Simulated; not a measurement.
# hypothetical GdSn2Au2: which magnetic order is lowest, part 2 of 2

Wanted: the moments of hypothetical GdSn2Au2 and the energy of each order that was tried.

Plane-wave spin-polarised DFT; first run at PBE with U = 4.8 eV on Gd f; each input names its own settings.

So far: Starting point; Coarse relaxation; Relaxation. The relaxed cell has a = 4.598, c = 11.508 Å (conventional setting).

## Step 4: Run 1 (ferro +)

Level of this step: PBE with U = 4.8 eV on Gd f; plane-wave spin-polarised DFT, collinear, default PAW files, self-consistent single point.

The first start has every moment pointing the same way.

Input file input.yaml:

```yaml
crystal:
  lattice:
    - [-2.2991817, 2.2991817, 5.7542147]
    - [2.2991817, -2.2991817, 5.7542147]
    - [2.2991817, 2.2991817, -5.7542147]
  atoms:
    - { symbol: Gd, position: [0.0, 0.0, 0.0], spin: 7.0 }
    - { symbol: Sn, position: [0.62004712, 0.62004712, 0.0] }
    - { symbol: Sn, position: [0.37995288, 0.37995288, 0.0] }
    - { symbol: Au, position: [0.75, 0.25, 0.5] }
    - { symbol: Au, position: [0.25, 0.75, 0.5] }
magnetization:
  spin_polarized: true
kpoints:
  mp_grid: { grid: [12, 12, 12] }
hamiltonian:
  xc: pbe
  hubbard: { sites: [{ species: Gd, l: f, u_eff: 4.8 }] }
scf:
  occupations: { method: fermi_dirac, width: 0.1 }
  lower_state_search: "off"
checkpoint:
  write: ground.run
  compress: false
  write_wavefunctions: false
  write_every: 100000
```

Launch:

```console
> dft run input.yaml --threads 2 --pin off --max-ram 5120MiB --backend cpu --events-out ev --progress --plain --runs-dir out
```

Numbers of over 12 decimals in the logs are rounded to 6 here.

What it wrote:

```text
basis.fft_grid_basis auto: the FFT boxes are laid along the combinations [[1, 0, 1], [0, 1, 1], [0, 0, 1]] of the cell's own vectors, 4.598, 4.598 and 6.609 Å long. The dense box has 32×32×45 points. Along the cell's own vectors, as sized, it would have 45×45×45, 1.98 times as many. Of the 16 symmetry operations that the crystal satisfies within crystal.symmetry.tolerance (time reversal apart; of a slab, those that k [...]
[...]
Crystal: 5 atoms, lattice volume = 121.673 Å³
Basis set: ecut = 420 eV, 2379 PW (Γ), FFT grids on a1+a3, a2+a3, a3
Bands: 55, of which v1, the nominal top of the filled ones, is band 42 counted from 1 (41 counted from 0)
Symmetry: 16 space group operations
[...]
k-points: 163 of 1728
[...]
Starting moments: Σ|m| = 7 μB on 1 of 5 sites
[...]
SCF iter   1: F=—  HF=-47734.548428 eV  |F-HF|=—  |Δ(HF+E_count)|=         —  Δρ=4.78e-1 (↑2.41e-1 ↓4.78e-1)  dr2=1.26e3  dr2_m=2.33e1  M=2.881 μB ∫|m|=3.027 μB  β_m=0.30  ethr=3.10e-3  ⟨swp⟩=6.4  Hψ=66416  notcnv=0  defer=3
[...]
SCF iter  15: F=-47681.177943 eV  HF=-47681.177943 eV  |F-HF|=9.20e-9  |Δ(HF+E_count)|=   1.63e-8  Δρ=1.86e-6 (↑1.43e-6 ↓1.86e-6)  dr2=1.97e-8  dr2_m=2.29e-10  M=7.138 μB ∫|m|=7.364 μB  ethr=1.19e-10  ⟨swp⟩=9.1  Hψ=75086  notcnv=0
SCF 1 converged in 15 iterations: F = -47681.177943 eV  dr2 = 1.97e-8
[...]
SCF converged after 15 iterations
Magnetization: 7.1384 μB (45.5692 up, 38.4308 down)
Absolute magnetization: 7.3645 μB (∫|ρ↑−ρ↓|, with the PAW one-centre terms)
[...]
Per-site moments (μB) at R_I (Å): [(7.164247, 1.457308), (-0.019165, 1.131402), (-0.019165, 1.131402), (-0.015814, 1.131402), (-0.015814, 1.131402)]
Free energy (F): -47681.177943 eV
[...]
Internal energy: -47681.131788 eV  (E = F + TS)
E sigma→0 (E₀):  -47681.154866 eV
Entropy (-TS):   -0.046155 eV (-9.231 meV/atom)
Fermi energy:    14.324695 eV
[...]
Occupation matrices written to <dir>
```

Wall time 1.7 min (2 threads of Arm Neoverse V2, shared host); peak memory 1.8 GiB; 3.2 min of CPU time.

The column dr2 measures how far the density is from self-consistency, as an energy; F and HF (Harris–Foulkes) agree once it is small.

Site moment by atom:

```tsv
atom	site moment (μB)
Gd1	7.16
Sn2	-0.02
Sn3	-0.02
Au4	-0.02
Au5	-0.02
```

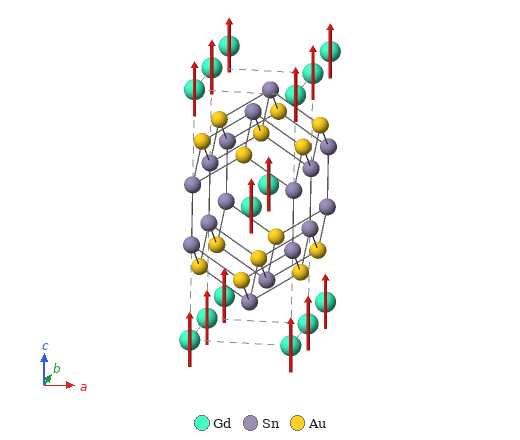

Site moment as arrows, the longest 7.16 μB. Up and down stand for the sign. Arrows give size and sign along the axis of quantisation, drawn up and down the page. 1×2×1 conventional cells are drawn. Some periodic images of atoms are drawn too.

The run ends ferromagnetic, with moments up to 7.16 μB.

## Step 5: Run 2 (antiferro q=(0,1/2,0) +−)

Wavevectors q are in fractions of the reciprocal vectors of the first cell as typed.

Now an order with opposed moments, at the same cutoff and smearing.

This order needs a doubled cell of 10 atoms.

input.yaml, the sections that differ from step 4:

```yaml
crystal:
  lattice:
    - [-2.2991817, 2.2991817, 5.7542147]
    - [4.5983634, -4.5983634, 11.5084294]
    - [2.2991817, 2.2991817, -5.7542147]
  atoms:
    - { symbol: Gd, position: [0.0, 0.0, 0.0], spin: 7.0 }
    - { symbol: Gd, position: [0.0, 0.5, 0.0], spin: -7.0 }
    - { symbol: Sn, position: [0.62004712, 0.31002356, 0.0] }
    - { symbol: Sn, position: [0.62004712, 0.81002356, 0.0] }
    - { symbol: Sn, position: [0.37995288, 0.18997644, 0.0] }
    - { symbol: Sn, position: [0.37995288, 0.68997644, 0.0] }
    - { symbol: Au, position: [0.75, 0.125, 0.5] }
    - { symbol: Au, position: [0.75, 0.625, 0.5] }
    - { symbol: Au, position: [0.25, 0.375, 0.5] }
    - { symbol: Au, position: [0.25, 0.875, 0.5] }
kpoints:
  mp_grid: { grid: [12, 6, 12] }
# magnetization, hamiltonian, scf, checkpoint: as in step 4
```

What it wrote:

```text
basis.fft_grid_basis auto: the FFT boxes are laid along the combinations [[1, 0, 1], [0, 1, 2], [0, 0, 1]] of the cell's own vectors, 4.598, 9.197 and 6.609 Å long. The dense box has 32×64×45 points. Along the cell's own vectors, as sized, it would have 45×90×45, 1.98 times as many. Of the 4 symmetry operations that the crystal satisfies within crystal.symmetry.tolerance (time reversal apart; of a slab, those that ke [...]
Gd: projections on atomic orbitals take those of the free atom [Kr 4d10] 4f7 5s2 5p6 5d1 6s2, of charge +0.00 (hamiltonian.pseudopotentials.projection_atoms); the dataset's partial waves leave at most 2.5e-4 of an orbital's norm unspanned inside its sphere
Sn: projections on atomic orbitals take those of the free atom [Kr] 4d10 5s2 5p2, of charge +0.00 (hamiltonian.pseudopotentials.projection_atoms); the dataset's partial waves leave at most 5.0e-6 of an orbital's norm unspanned inside its sphere
Au: projections on atomic orbitals take those of the free atom [Kr 4d10 4f14] 5s2 5p6 5d10 6s1, of charge +0.00 (hamiltonian.pseudopotentials.projection_atoms); the dataset's partial waves leave at most 9.9e-5 of an orbital's norm unspanned inside its sphere
Engine: dft, aarch64-unknown-linux-gnu
Pseudopotentials: kind: paw
Pseudopotential: Gd, paw, valence charge 18, recommended cutoff 420 eV (normal), Gd.paw
Pseudopotential: Sn, paw, valence charge 14, recommended cutoff 420 eV (normal), Sn.paw
Pseudopotential: Au, paw, valence charge 19, recommended cutoff 420 eV (normal), Au.paw
Functional definition: PBE
  parameter kappa = 0.804
  parameter beta = 0.066725
  exchange = pbe_x(kappa = kappa, mu = beta*pi^2/3)
  correlation = pbe_c(beta = beta)
Error: memory limit exceeded: the `cold-start seed` phase needs 6.14 GiB against the run's memory maximum of 5.00 GiB; largest carriers: wavefunctions 3.77 GiB, hubbard atomic tables 1.89 GiB, unmodelled-tail allowance 0.30 GiB, ion tables 0.09 GiB, plane-wave basis 0.07 GiB; a later phase of this entry needs more than this one; wavefunction blocks cannot be spilled: the DFT+U terms tabulate every k-point at once
with nothing else changed it takes a maximum of at least 6.14 GiB, with nothing to spare, and 6.76 GiB leaves up to a tenth: --max-ram 6.76GiB where that set the maximum, else more of the term that did, and with no share typed, where 6.76 GiB is over 0.88 of the host's memory or its container's limit, a share of 0.88 or more that holds the maximum too (--max-ram-frac F), where one does; The budget is ten elevenths of [...]
```

The job ended after 12 s (2 threads; peak memory 2.2 GiB).

The run ended with an error.

The program's message: “Error: memory limit exceeded: the `cold-start seed` phase needs 6.14 GiB against the run's memory maximum of 5.00 GiB; largest carriers: wavefunctions 3.77 GiB, hubbard atomic tables 1.89 GiB, unmodel …”

The program's reason: memory limit exceeded: the `cold-start seed` phase needs 6.14 GiB against the run's memory maximum of 5.00 GiB.

## Step 6: Order 3, typed as antiferro q=(0,0,1/2) +−

The density is converged from the given moments; the state reached depends on that start.

The cell is doubled to 10 atoms to hold this order.

input.yaml, the sections that differ from step 5:

```yaml
crystal:
  lattice:
    - [-2.2991817, 2.2991817, 5.7542147]
    - [2.2991817, -2.2991817, 5.7542147]
    - [4.5983634, 4.5983634, -11.5084294]
  atoms:
    - { symbol: Gd, position: [0.0, 0.0, 0.0], spin: 7.0 }
    - { symbol: Gd, position: [0.0, 0.0, 0.5], spin: -7.0 }
    - { symbol: Sn, position: [0.62004712, 0.62004712, 0.0] }
    - { symbol: Sn, position: [0.62004712, 0.62004712, 0.5] }
    - { symbol: Sn, position: [0.37995288, 0.37995288, 0.0] }
    - { symbol: Sn, position: [0.37995288, 0.37995288, 0.5] }
    - { symbol: Au, position: [0.75, 0.25, 0.25] }
    - { symbol: Au, position: [0.75, 0.25, 0.75] }
    - { symbol: Au, position: [0.25, 0.75, 0.25] }
    - { symbol: Au, position: [0.25, 0.75, 0.75] }
kpoints:
  mp_grid: { grid: [12, 12, 6] }
# magnetization, hamiltonian, scf, checkpoint: as in step 5
```

What it wrote:

```text
[...]
Crystal: 10 atoms, lattice volume = 243.345 Å³
Basis set: ecut = 420 eV, 4753 PW (Γ)
Bands: 110, of which v1, the nominal top of the filled ones, is band 84 counted from 1 (83 counted from 0)
Symmetry: 8 space group operations
[...]
k-points: 154 of 864
[...]
Starting moments: Σ|m| = 14 μB on 2 of 10 sites
[...]
Free energy (F): -95362.366799 eV
[...]
Internal energy: -95362.275891 eV  (E = F + TS)
E sigma→0 (E₀):  -95362.321345 eV
Entropy (-TS):   -0.090908 eV (-9.091 meV/atom)
Fermi energy:    14.321828 eV
[...]
Occupation matrices written to <dir>
[key lines of the parts left out:]
SCF converged after 17 iterations
Magnetization: 0.0000 μB (84.0000 up, 84.0000 down)
```

The job ended after 4 min (2 threads; peak memory 4.6 GiB; 8 min of CPU time).

Site moment by atom:

```tsv
atom	site moment (μB)
Gd1	7.19
Gd2	-7.19
Sn3	0.00
Sn4	0.00
Sn5	0.00
Sn6	0.00
Au7	0.00
Au8	0.00
Au9	0.00
Au10	0.00
```

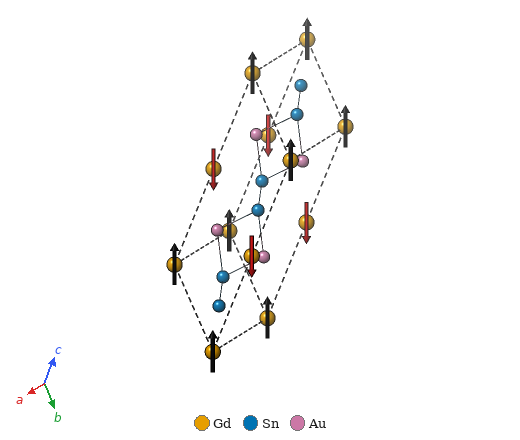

Site moment as arrows, the longest 7.19 μB. Up and down stand for the sign. Arrows give size and sign along the axis of quantisation, drawn up and down the page. The two directions have two colours. Some periodic images of atoms are drawn too.

The run ends antiferromagnetic, with moments up to 7.19 μB, 1.09 meV an atom below the first run in free energy.

## Step 7: Ranking

Lowest of the starts tried; no proof of the ground state. Ranking, by row:

```tsv
typed order	final state	order kept	energy over the lowest (meV an atom)	energy (meV a magnetic atom)	largest moment (μB)	net moment (μB a cell)	atoms
antiferro q=(0,0,1/2) +-	antiferromagnetic	yes	0	0	7.193	0	10
ferro +	ferromagnetic	yes	1.091	5.456	7.164	7.138	5
```

## Step 8: Summary of results

| Quantity | Value |
| --- | --- |
| lowest state found | antiferromagnetic (typed antiferro q=(0,0,1/2) +−) |
| largest site moment in that state | 7.19 μB |
| net moment a cell in that state | 0 μB |
| next state | ferromagnetic, 5.46 meV a magnetic atom higher |

In words: Of the runs that finished, the antiferromagnetic state from the start «antiferro q=(0,0,1/2) +−» lies lowest, with moments up to 7.19 μB, 5.5 meV a magnetic atom below the next, a ferromagnetic state. The moments on Gd change by no more than 1 % between the orders, so they keep their size. Not in the ranking, since the run did not finish: «antiferro q=(0,1/2,0) +−». Over both relaxations the volume changed by +13.9 %. The shortest Gd–Gd distance went from 4.50 to 4.60 Å.

Caveats: Only free energies at a smearing of 0.1 eV are compared; with states at the Fermi level the differences shift at zero width. Only the starts of this study were tried, which is no proof of the ground state: further patterns and wavevectors are not in the ranking. The program's own search for lower states was off in the run that this rests on. The 4f shell is half filled, so it carries no orbital moment to first order.

[Logs and program files are shortened in this print: banners, set-up blocks, solver, clock and traceback lines can be left out without a mark of their own.]

[Logs are printed without paths, hosts, clocks, repeated set-up lines and the standing remarks that a program may print on its own settings, such as how far it seeks lower states.]

[Hosts, paths, dates, database ids (printed as entryN), source tags and the programs' standing remarks are cut or masked in the printed files.]

[Where a cell is said to come from a database of computed structures, the database is the Materials Project.]
